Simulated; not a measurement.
## W_Ga (+1) in a 54-atom cell of GaN (F-43m)

How does the lattice of GaN (F-43m) respond to W_Ga at charge +1, and which states lie at the filling edge? The model is a cell of 54 host atoms with 1 Ga taken out and 1 W put in.

Calculated with an electronic-structure code; plane-wave PAW DFT, r2SCAN; relaxation and single points of a defect supercell at fixed charge in a uniform background.

### 1. Set-up

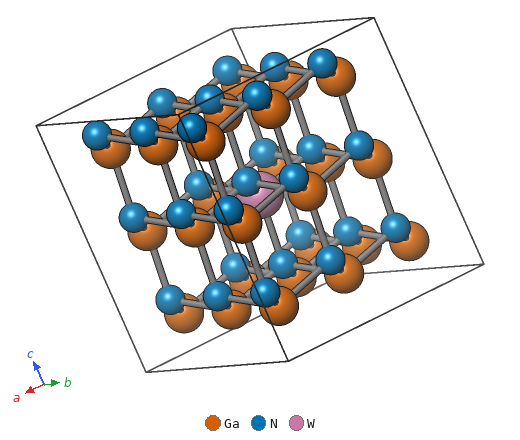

Start, viewed slightly off an axis; gallium orange, nitrogen blue, tungsten pink.

The cell holds 54 atoms: 26 Ga, 27 N and 1 W. Its edges and angles: a = 9.542 Å, b = 9.542 Å, c = 9.542 Å, α = 60.0°, β = 60.0°, γ = 60.0°. It derives from GaN (space group F-43m). Nearest the centre at fractional (0.333, 0.667, 0.667): W35 at 0.00 Å, N30 at 1.95 Å, N18 at 1.95 Å, N34 at 1.95 Å, N36 at 1.95 Å, Ga33 at 3.18 Å, Ga17 at 3.18 Å, Ga29 at 3.18 Å. The cell carries charge +1.

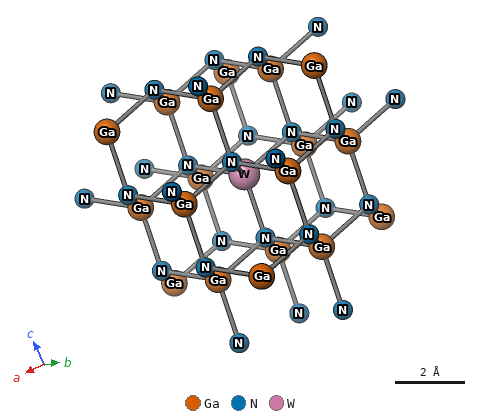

The atoms within 5 Å of the centre.

Coordinates:

```xyz
54
Lattice="0.0000 6.7473 6.7473 6.7473 0.0000 6.7473 6.7473 6.7473 0.0000" Properties=species:S:1:pos:R:3 pbc="T T T"
Ga    0.0000    0.0000    0.0000
N     1.1245    1.1245    1.1245
Ga    2.2491    2.2491    0.0000
N     3.3736    3.3736    1.1245
Ga    4.4982    4.4982    0.0000
N     5.6227    5.6227    1.1245
Ga    2.2491    0.0000    2.2491
N     3.3736    1.1245    3.3736
Ga    4.4982    2.2491    2.2491
N     5.6227    3.3736    3.3736
Ga    6.7473    4.4982    2.2491
N     7.8718    5.6227    3.3736
Ga    4.4982    0.0000    4.4982
N     5.6227    1.1245    5.6227
Ga    6.7473    2.2491    4.4982
N     7.8718    3.3736    5.6227
Ga    8.9964    4.4982    4.4982
N    10.1209    5.6227    5.6227
Ga    0.0000    2.2491    2.2491
N     1.1245    3.3736    3.3736
Ga    2.2491    4.4982    2.2491
N     3.3736    5.6227    3.3736
Ga    4.4982    6.7473    2.2491
N     5.6227    7.8718    3.3736
Ga    2.2491    2.2491    4.4982
N     3.3736    3.3736    5.6227
Ga    4.4982    4.4982    4.4982
N     5.6227    5.6227    5.6227
Ga    6.7473    6.7473    4.4982
N     7.8718    7.8718    5.6227
Ga    4.4982    2.2491    6.7473
N     5.6227    3.3736    7.8718
Ga    6.7473    4.4982    6.7473
N     7.8718    5.6227    7.8718
W     8.9964    6.7473    6.7473
N    10.1209    7.8718    7.8718
Ga    0.0000    4.4982    4.4982
N     1.1245    5.6227    5.6227
Ga    2.2491    6.7473    4.4982
N     3.3736    7.8718    5.6227
Ga    4.4982    8.9964    4.4982
N     5.6227   10.1209    5.6227
Ga    2.2491    4.4982    6.7473
N     3.3736    5.6227    7.8718
Ga    4.4982    6.7473    6.7473
N     5.6227    7.8718    7.8718
Ga    6.7473    8.9964    6.7473
N     7.8718   10.1209    7.8718
Ga    4.4982    4.4982    8.9964
N     5.6227    5.6227   10.1209
Ga    6.7473    6.7473    8.9964
N     7.8718    7.8718   10.1209
Ga    8.9964    8.9964    8.9964
N    10.1209   10.1209   10.1209
```

Known beforehand: the electronic dielectric constant, 6.00, and the static one, 10.56, computed on the host (DFPT, PBEsol, on the r2SCAN cell), and a cell off the functional's own equilibrium shifts the ionic part.

The cell's shortest repeat is 9.5 Å.

### 2. Relaxation, r2SCAN

Each atom starts 0.05 Å or so off its site in a random direction: a symmetric start keeps its symmetry, and would miss off-centre moves and Jahn–Teller distortions. Forces are taken on a 2×2×2 shifted mesh. The cell holds 1 electron fewer than the neutral one, with a uniform background that keeps it neutral on the whole.

A first try with fixed occupations did not converge (119 cycles in all, 8.5 min). This run has a Fermi–Dirac width of 0.01 eV.

Input file qp1.relax_smeared/input.yaml:

```yaml
crystal:
  lattice:
    - [0.0, 6.74729083, 6.74729083]
    - [6.74729083, 0.0, 6.74729083]
    - [6.74729083, 6.74729083, 0.0]
  atoms:
    - { symbol: Ga, position: [0.0, 0.0, 0.0] }
    - { symbol: "N", position: [0.08333333, 0.08333333, 0.08333333] }
    - { symbol: Ga, position: [0.0, 0.0, 0.33333333] }
    - { symbol: "N", position: [0.08333333, 0.08333333, 0.41666667] }
    - { symbol: Ga, position: [0.0, 0.0, 0.66666667] }
    - { symbol: "N", position: [0.08333333, 0.08333333, 0.75] }
    - { symbol: Ga, position: [0.0, 0.33333333, 0.0] }
    - { symbol: "N", position: [0.08333333, 0.41666667, 0.08333333] }
    - { symbol: Ga, position: [0.0, 0.33333333, 0.33333333] }
    - { symbol: "N", position: [0.08333333, 0.41666667, 0.41666667] }
    - { symbol: Ga, position: [0.0, 0.33333333, 0.66666667] }
    - { symbol: "N", position: [0.08333333, 0.41666667, 0.75] }
    - { symbol: Ga, position: [0.0, 0.66666667, 0.0] }
    - { symbol: "N", position: [0.08333333, 0.75, 0.08333333] }
    - { symbol: Ga, position: [0.0, 0.66666667, 0.33333333] }
    - { symbol: "N", position: [0.08333333, 0.75, 0.41666667] }
    - { symbol: Ga, position: [0.0, 0.66666667, 0.66666667] }
    - { symbol: "N", position: [0.08333333, 0.75, 0.75] }
    - { symbol: Ga, position: [0.33333333, 0.0, 0.0] }
    - { symbol: "N", position: [0.41666667, 0.08333333, 0.08333333] }
    - { symbol: Ga, position: [0.33333333, 0.0, 0.33333333] }
    - { symbol: "N", position: [0.41666667, 0.08333333, 0.41666667] }
    - { symbol: Ga, position: [0.33333333, 0.0, 0.66666667] }
    - { symbol: "N", position: [0.41666667, 0.08333333, 0.75] }
    - { symbol: Ga, position: [0.33333333, 0.33333333, 0.0] }
    - { symbol: "N", position: [0.41666667, 0.41666667, 0.08333333] }
    - { symbol: Ga, position: [0.33333333, 0.33333333, 0.33333333] }
    - { symbol: "N", position: [0.41666667, 0.41666667, 0.41666667] }
    - { symbol: Ga, position: [0.33333333, 0.33333333, 0.66666667] }
    - { symbol: "N", position: [0.41666667, 0.41666667, 0.75] }
    - { symbol: Ga, position: [0.33333333, 0.66666667, 0.0] }
    - { symbol: "N", position: [0.41666667, 0.75, 0.08333333] }
    - { symbol: Ga, position: [0.33333333, 0.66666667, 0.33333333] }
    - { symbol: "N", position: [0.41666667, 0.75, 0.41666667] }
    - { symbol: W, position: [0.33333333, 0.66666667, 0.66666667] }
    - { symbol: "N", position: [0.41666667, 0.75, 0.75] }
    - { symbol: Ga, position: [0.66666667, 0.0, 0.0] }
    - { symbol: "N", position: [0.75, 0.08333333, 0.08333333] }
    - { symbol: Ga, position: [0.66666667, 0.0, 0.33333333] }
    - { symbol: "N", position: [0.75, 0.08333333, 0.41666667] }
    - { symbol: Ga, position: [0.66666667, 0.0, 0.66666667] }
    - { symbol: "N", position: [0.75, 0.08333333, 0.75] }
    - { symbol: Ga, position: [0.66666667, 0.33333333, 0.0] }
    - { symbol: "N", position: [0.75, 0.41666667, 0.08333333] }
    - { symbol: Ga, position: [0.66666667, 0.33333333, 0.33333333] }
    - { symbol: "N", position: [0.75, 0.41666667, 0.41666667] }
    - { symbol: Ga, position: [0.66666667, 0.33333333, 0.66666667] }
    - { symbol: "N", position: [0.75, 0.41666667, 0.75] }
    - { symbol: Ga, position: [0.66666667, 0.66666667, 0.0] }
    - { symbol: "N", position: [0.75, 0.75, 0.08333333] }
    - { symbol: Ga, position: [0.66666667, 0.66666667, 0.33333333] }
    - { symbol: "N", position: [0.75, 0.75, 0.41666667] }
    - { symbol: Ga, position: [0.66666667, 0.66666667, 0.66666667] }
    - { symbol: "N", position: [0.75, 0.75, 0.75] }
  host:
    repeats: [3, 3, 3]
    atoms:
      - { symbol: Ga, position: [0.0, 0.0, 0.0] }
      - { symbol: "N", position: [0.25, 0.25, 0.25] }
total_charge: 1
basis:
  ecutwfc: 500
  xc_grid: 2
hamiltonian:
  xc: r2scan
  pseudopotentials: { kind: paw, paw: { folder: soft_1 } }
kpoints:
  mp_grid: { grid: [2, 2, 2], shift: [0.5, 0.5, 0.5] }
scf:
  occupations: { method: fermi_dirac, width: 0.01 }
  max_iter: 100
output:
  forces: true
  charged_corrections:
    epsilon: 6.0
    static_epsilon: 10.56
    defect_position: [0.333333, 0.666667, 0.666667]
relax:
  f_tol: 0.02
  max_steps: 80
  random_displacement: { amplitude: 0.05, seed: 3653 }
checkpoint:
  write: "../qp1.relax_smeared.run"
  compress: false
  write_wavefunctions: true
  write_every: 100000
```

The run is started by

```bash
dft run input.yaml --threads 4 --pin off --max-ram 15073MiB --backend cpu --events-out ev --progress --plain --runs-dir out
```

Numbers of over 12 decimals in the logs are rounded to 6 here.

The log of the run:

```text
[... repeated set-up lines and file paths are left out, and long positions are rounded to six places ...]
Engine: dft, aarch64-unknown-linux-gnu
Pseudopotentials: kind: paw
Pseudopotential: Ga, paw, valence charge 13, recommended cutoff 500 eV (meta_gga), soft_1/Ga.paw
Pseudopotential: N, paw, valence charge 5, recommended cutoff 500 eV (meta_gga), soft_1/N.paw
Pseudopotential: W, paw, valence charge 14, recommended cutoff 500 eV (meta_gga), soft_1/W.paw
Functional definition: r2SCAN
  parameter k0 = 0.174
  parameter k1 = 0.065
  parameter a1 = 4.9479
  exchange = r2scan_x(k0 = k0, k1 = k1, a1 = a1)
  correlation = r2scan_c
Crystal: 54 atoms, lattice volume = 614.353 Å³
Basis set: ecut = 500 eV, 15593 PW (Γ), exchange–correlation on 144×144×144 points (8 copies of the dense FFT grid, shifted against one another)
Bands: 297, of which v1, the nominal top of the filled ones, is band 243 counted from 1 (242 counted from 0)
Symmetry: 1 space group operations
k-points: 4 of 8 (time reversal used)
Non-local potential: Ga, projectors of the file, l = 0: 2, l = 1: 2, l = 2: 3, l = 3: 1
Non-local potential: N, projectors of the file, l = 0: 2, l = 1: 2, l = 2: 1
Non-local potential: W, projectors of the file, l = 0: 3, l = 1: 2, l = 2: 2, l = 3: 1
PAW form: soft (Blöchl's): semilocal exchange-correlation on the pseudo side does not see the compensation charge
PAW frozen core: Ga, regenerated for the run's functional (the file was generated under x = pbe(κ = 0.804, μ = 0.219515), c = pbe(β = 0.066725))
PAW frozen core: N, regenerated for the run's functional (the file was generated under x = pbe(κ = 0.804, μ = 0.219515), c = pbe(β = 0.066725))
PAW frozen core: W, regenerated for the run's functional (the file was generated under x = pbe(κ = 0.804, μ = 0.219515), c = pbe(β = 0.066725))
PAW one-centre angular grid: Ga, 590 points (default); XC on 160 Gauss nodes
PAW one-centre angular grid: N, 302 points (default); XC on 160 Gauss nodes
PAW one-centre angular grid: W, 590 points (default); XC on 160 Gauss nodes
Initial density: superposition of atomic densities (chi_scale 0.1, normalization cell, long waves kept (reshape's long-wave potential 0.17 eV rms))
Initial wavefunctions: pseudopotential atomic-orbital guess
Functional: x = r2scan, c = r2scan; τ floored in thin density (d = 2e-4 eV/Å³)
SCF iter   1: F=—  HF=-119397.262652 eV  |F-HF|=—  |Δ(HF+E_count)|=         —  Δρ=1.29e-1  dr2=1.13e2  dr2_τ=9.26e0  ethr=3.10e-3  ⟨swp⟩=5.2  Hψ=3836  notcnv=0  defer=7
preconditioner: auto → Resta (q_TF=auto, 2.624 Å⁻¹)  ε∞=4.4  [insulator: Δε(μ)=0.563 eV  Ē_g=17.839 eV  σ=0.010 eV  W_gap=1.00  n_scr=168 (ndim 8)  ℏωp=32.8 eV  f_vac=0.000  D(μ)=0.00/eV (n_scr^D=0)  ε∞_Penn≈4.4]
SCF iter   2: F=—  HF=-119376.059720 eV  |F-HF|=—  |Δ(HF+E_count)|=    2.12e1  Δρ=5.80e-2  dr2=1.43e1  dr2_τ=3.80e0  ethr=3.10e-3  ⟨swp⟩=3.0  Hψ=2380  notcnv=0  defer=198
SCF iter   3: F=—  HF=-119376.097426 eV  |F-HF|=—  |Δ(HF+E_count)|=   3.77e-2  Δρ=3.03e-2  dr2=3.60e0  dr2_τ=2.96e-1  ethr=2.94e-3  ⟨swp⟩=3.0  Hψ=2374  notcnv=0  defer=196
SCF iter   4: F=—  HF=-119376.085705 eV  |F-HF|=—  |Δ(HF+E_count)|=   1.17e-2  Δρ=1.08e-2  dr2=6.82e-1  dr2_τ=1.40e-1  ethr=7.41e-4  ⟨swp⟩=2.2  Hψ=1988  notcnv=0  defer=195
SCF iter   5: F=—  HF=-119376.016883 eV  |F-HF|=—  |Δ(HF+E_count)|=   6.88e-2  Δρ=3.99e-3  dr2=7.11e-2  dr2_τ=7.93e-3  ethr=1.40e-4  ⟨swp⟩=3.0  Hψ=2003  notcnv=0  defer=195
SCF iter   6: F=—  HF=-119376.039137 eV  |F-HF|=—  |Δ(HF+E_count)|=   2.23e-2  Δρ=2.56e-3  dr2=2.41e-2  dr2_τ=3.96e-3  ethr=1.46e-5  ⟨swp⟩=3.0  Hψ=2004  notcnv=0  defer=195
SCF iter   7: F=—  HF=-119376.038994 eV  |F-HF|=—  |Δ(HF+E_count)|=   1.43e-4  Δρ=7.81e-4  dr2=2.48e-3  dr2_τ=5.82e-4  ethr=4.96e-6  ⟨swp⟩=2.8  Hψ=2176  notcnv=0  defer=196
SCF iter   8: F=—  HF=-119376.038924 eV  |F-HF|=—  |Δ(HF+E_count)|=   6.94e-5  Δρ=3.91e-4  dr2=5.64e-4  dr2_τ=8.16e-5  ethr=5.11e-7  ⟨swp⟩=2.0  Hψ=2079  notcnv=0  defer=196
SCF iter   9: F=—  HF=-119376.038918 eV  |F-HF|=—  |Δ(HF+E_count)|=   6.78e-6  Δρ=1.36e-4  dr2=7.71e-5  dr2_τ=1.19e-5  ethr=1.16e-7  ⟨swp⟩=2.0  Hψ=1965  notcnv=0  defer=196
SCF iter  10: F=-119376.038959 eV  HF=-119376.038957 eV  |F-HF|=2.14e-6  |Δ(HF+E_count)|=   3.96e-5  Δρ=3.90e-5  dr2=7.56e-6  dr2_τ=6.31e-7  ethr=2.06e-9  ⟨swp⟩=3.0  Hψ=4134  notcnv=0
SCF 1 converged in 10 iterations: F = -119376.038959 eV  dr2 = 7.56e-6
  greatest PAW one-centre occupation: 1.000 electrons in one spin orbital (limit 2), on the W atom at site 34 (counted from 0), in its partial waves of l = 0
relax step   1: F+E_penalty+E_count = -119376.03895927 eV  Δ(F+E_penalty+E_count) = +0.000e0 eV  max|allowed force component| = 1.840e0 eV/Å  Δτ_max = 0.0000 Å  (10 SCF iters, dr2 threshold 1.00e-5 eV, accepted)
[... the SCF cycles and remarks between the steps are left out from here to the last step ...]
relax step   2: F+E_penalty+E_count = -119377.28674590 eV  Δ(F+E_penalty+E_count) = -1.248e0 eV  max|allowed force component| = 9.345e-1 eV/Å  Δτ_max = 0.0635 Å  (7 SCF iters, dr2 threshold 1.00e-4 eV, accepted)
relax step   3: F+E_penalty+E_count = -119377.72887708 eV  Δ(F+E_penalty+E_count) = -4.421e-1 eV  max|allowed force component| = 9.971e-2 eV/Å  Δτ_max = 0.0469 Å  (8 SCF iters, dr2 threshold 5.46e-5 eV, accepted)
relax step   4: F+E_penalty+E_count = -119377.73111998 eV  Δ(F+E_penalty+E_count) = -2.243e-3 eV  max|allowed force component| = 3.576e-2 eV/Å  Δτ_max = 0.0094 Å  (7 SCF iters, dr2 threshold 6.21e-7 eV, accepted)
SCF iter   1: F=—  HF=-119377.729875 eV  |F-HF|=—  |Δ(HF+E_count)|=         —  Δρ=5.38e-4  dr2=1.07e-3  dr2_τ=5.07e-3  ethr=1.63e-6  ⟨swp⟩=5.8  Hψ=3321  notcnv=0  defer=192
SCF iter   2: F=—  HF=-119377.731626 eV  |F-HF|=—  |Δ(HF+E_count)|=   1.75e-3  Δρ=3.86e-4  dr2=1.67e-3  dr2_τ=1.32e-4  ethr=2.20e-7  ⟨swp⟩=2.0  Hψ=2360  notcnv=0  defer=192
SCF iter   3: F=—  HF=-119377.731597 eV  |F-HF|=—  |Δ(HF+E_count)|=   2.89e-5  Δρ=3.40e-4  dr2=1.48e-3  dr2_τ=1.17e-4  ethr=2.20e-7  ⟨swp⟩=2.0  Hψ=1976  notcnv=0  defer=192
SCF iter   4: F=—  HF=-119377.731555 eV  |F-HF|=—  |Δ(HF+E_count)|=   4.25e-5  Δρ=6.17e-5  dr2=3.73e-5  dr2_τ=4.94e-6  ethr=2.20e-7  ⟨swp⟩=2.0  Hψ=1209  notcnv=0  defer=192
SCF iter   5: F=—  HF=-119377.731503 eV  |F-HF|=—  |Δ(HF+E_count)|=   5.19e-5  Δρ=3.16e-5  dr2=8.48e-6  dr2_τ=6.32e-7  ethr=7.68e-9  ⟨swp⟩=2.0  Hψ=1965  notcnv=0  defer=192
SCF iter   6: F=—  HF=-119377.731503 eV  |F-HF|=—  |Δ(HF+E_count)|=   6.97e-7  Δρ=2.12e-5  dr2=4.75e-6  dr2_τ=1.96e-7  ethr=1.74e-9  ⟨swp⟩=2.0  Hψ=1001  notcnv=0  defer=192
SCF iter   7: F=—  HF=-119377.731503 eV  |F-HF|=—  |Δ(HF+E_count)|=   9.41e-8  Δρ=8.30e-6  dr2=9.61e-7  dr2_τ=3.27e-8  ethr=9.78e-10  ⟨swp⟩=2.0  Hψ=1001  notcnv=0  defer=192
SCF iter   8: F=—  HF=-119377.731503 eV  |F-HF|=—  |Δ(HF+E_count)|=   9.31e-9  Δρ=3.43e-6  dr2=1.57e-7  dr2_τ=4.77e-9  ethr=1.98e-10  ⟨swp⟩=2.0  Hψ=1001  notcnv=0  defer=192
SCF iter   9: F=-119377.731503 eV  HF=-119377.731503 eV  |F-HF|=5.30e-9  |Δ(HF+E_count)|=   1.12e-8  Δρ=1.45e-6  dr2=1.02e-8  dr2_τ=1.13e-9  ethr=2.06e-11  ⟨swp⟩=3.0  Hψ=3151  notcnv=0
SCF 5 converged in 9 iterations: F = -119377.731503 eV  dr2 = 1.02e-8
relax step   5: F+E_penalty+E_count = -119377.73150333 eV  Δ(F+E_penalty+E_count) = -3.834e-4 eV  max|allowed force component| = 1.151e-2 eV/Å  Δτ_max = 0.0066 Å  (9 SCF iters, accepted)
NSCF: frozen V_eff on 4 k-points
the band table was solved once a step of the walk had ended and its energy, with any forces and stress, was formed, with the checks that follow a solve (4221 applications of the Hamiltonian). They found nothing against the state; [...]
iter 1 solved again at ethr=2.19e-12 eV; its pass at ethr=3.10e-3 eV (dr2=1.07e-8 eV) is discarded
SCF iter   1: F=—  HF=-119377.731503 eV  |F-HF|=—  |Δ(HF+E_count)|=         —  Δρ=1.45e-6  dr2=1.02e-8  dr2_τ=1.13e-9  ethr=2.19e-12  ⟨swp⟩=2.5  Hψ=4298  notcnv=0
SCF iter   2: F=-119377.731503 eV  HF=-119377.731503 eV  |F-HF|=1.20e-8  |Δ(HF+E_count)|=  1.89e-10  Δρ=1.14e-6  dr2=1.49e-8  dr2_τ=1.76e-9  ethr=2.10e-12  ⟨swp⟩=3.0  Hψ=3148  notcnv=0
SCF 6 converged in 2 iterations: F = -119377.731503 eV  dr2 = 1.49e-8
NSCF: frozen V_eff on 4 k-points
the band table was solved once a step of the walk had ended and its energy, with any forces and stress, was formed, with the checks that follow a solve (3553 applications of the Hamiltonian). They found nothing against the state; [...]
SCF converged after 2 iterations
Free energy (F): -119377.731503 eV
Harris-Foulkes:  -119377.731503 eV  (|F-HF|=1.20e-8)
Internal energy: -119377.719403 eV  (E = F + TS)
E sigma→0 (E₀):  -119377.725453 eV
Entropy (-TS):   -0.012100 eV (-0.224 meV/atom)
Fermi energy:    12.487203 eV
--- Per-component energies (eV) ---
  E_band       = -515.018586
  E_kinetic    = 6797.214437
  E_local      = -37580.585287  (includes V_loc(G=0)·N_el)
  E_nonlocal   = -1369.430102
  E_hartree    = 23663.954651
  E_xc         = -3312.109111
  E_vxc        = -3963.029997  (∫ρ·V_xc dr)
  E_paw        = -64412.391938  (= ΣΔE_a)
  E_vpaw       = -11942.817800  (= ΣTr[D̂ρ^β])
  E_aug_tail   = 0.000501  (compensation charges beyond the density's cutoff)
  E_vtau       = 215.721218  (kinetic-family band-sum trace: ∫τ·v_τ [+ j·A + Jᵃ·Aᵃ] dr)
  E_ewald      = -43146.006452
  E_core_change = -18.366102  (= ΣΔE_core)
  E_smearing   = -0.012100  (= −TS)
  E_closure    = 0.000000  (closes the sum)
  E_deformation_potential = 18.380687  (in the stress; not in F)
  Σ components = -119377.731503   (vs F -119377.731503, Δ=0.00e0)
--- Forces (eV/Å), atoms counted from 1 ---
  atom   1  Ga    -0.00015080    -0.00039000     0.00001271
  atom   2  N     -0.00047768     0.00129716    -0.00087912
  [... 14 atoms left out ...]
  atom  17  Ga    -0.00151239     0.00094735    -0.00074480
  atom  18  N      0.00489618     0.00020289    -0.00038771
  [... 6 atoms left out ...]
  atom  25  Ga    -0.00270388    -0.00288586     0.00273448
  [... 3 atoms left out ...]
  atom  29  Ga     0.00370331    -0.00037299     0.00187326
  atom  30  N     -0.00107601     0.00551143    -0.00469538
  [... 2 atoms left out ...]
  atom  33  Ga     0.00061726     0.00051024    -0.00013868
  atom  34  N     -0.00274182     0.00037190     0.00226138
  atom  35  W      0.01010427     0.00533049     0.01162285
  atom  36  N     -0.00697877    -0.00914428    -0.00913484
  [... 10 atoms left out ...]
  atom  47  Ga     0.00137726    -0.00231223    -0.00057271
  [... 7 atoms left out ...]
  max |Σ_I F_I| component: 7.23e-3 eV/Å
--- Charged-cell corrections in eV (Makov–Payne, q = +1.000 e, ε = 10.560) ---
  F (periodic)     = -119377.731503  (uncorrected; the corrections below are reported, never added to it)
  E_corr1          = +0.231646  (monopole, q²α_M/2εL)
  F Makov-Payne    = -119377.499857  (F + E_corr1; no measured alignment; for a localised charge, not one spread in a band: unchecked)
  no potential alignment in this run, which stands beside a crystal: run the host's input off dft write-host-input, and read the two finished runs by dft place-levels (neither reads a slab, a wire or a sheet, whose cell leaves a vacuum)
--- Band table (eV) ---
  k-point 0: bands = ["-64.7846", "-28.5790", "-28.5454", "-28.5443", [... 289 left out ...] "18.9092", "18.9272", "19.2039", "19.3338"]
  k-point 1: bands = ["-64.7846", "-28.5790", "-28.5454", "-28.5443", [... 289 left out ...] "18.7279", "18.7373", "19.1621", "19.2715"]
  [... further k-points left out ...]
--- Relaxed structure (5 steps of the walk, 5 accepted, 0 SCFs on fresh bases) ---
  F+E_penalty+E_count = -119377.73150333 eV   max|allowed force component| = 1.151e-2 eV/Å
  atoms:
    - { symbol: Ga, position: [-0.001295, 0.000246, 0.001090] }
    - { symbol: N, position: [0.082435, 0.083203, 0.084005] }
    [... 14 atoms left out ...]
    - { symbol: Ga, position: [-0.003379, 0.665279, 0.666074] }
    - { symbol: N, position: [0.080805, 0.749986, 0.750831] }
    [... 6 atoms left out ...]
    - { symbol: Ga, position: [0.331132, 0.330425, 0.005566] }
    [... 3 atoms left out ...]
    - { symbol: Ga, position: [0.331146, 0.330720, 0.666088] }
    - { symbol: N, position: [0.415941, 0.414847, 0.750866] }
    [... 2 atoms left out ...]
    - { symbol: Ga, position: [0.331123, 0.665281, 0.331598] }
    - { symbol: N, position: [0.415869, 0.750031, 0.415779] }
    - { symbol: W, position: [0.333382, 0.667351, 0.668370] }
    - { symbol: N, position: [0.417191, 0.751249, 0.752108] }
    [... 10 atoms left out ...]
    - { symbol: Ga, position: [0.670607, 0.330423, 0.666084] }
    [... 7 atoms left out ...]
```

Elapsed: 6.1 min, on 4 threads of Arm Neoverse V2, shared host; peak memory 5.3 GiB; 24 min of CPU time.

(Continued in part 2 of 2.)

[Logs are printed without paths, hosts, clocks, repeated set-up lines and the standing remarks that a program may print on its own settings, such as how far it seeks lower states.]

[Hosts, paths, dates, database ids (printed as entryN), source tags and the programs' standing remarks are cut or masked in the printed files.]

[A defect's name tells the site on which it was built; relaxed atoms can leave that site.]

[For some hosts the program warned that the k-mesh of the response run may be too coarse for force constants and the static dielectric constant; such warnings are not shown here.]
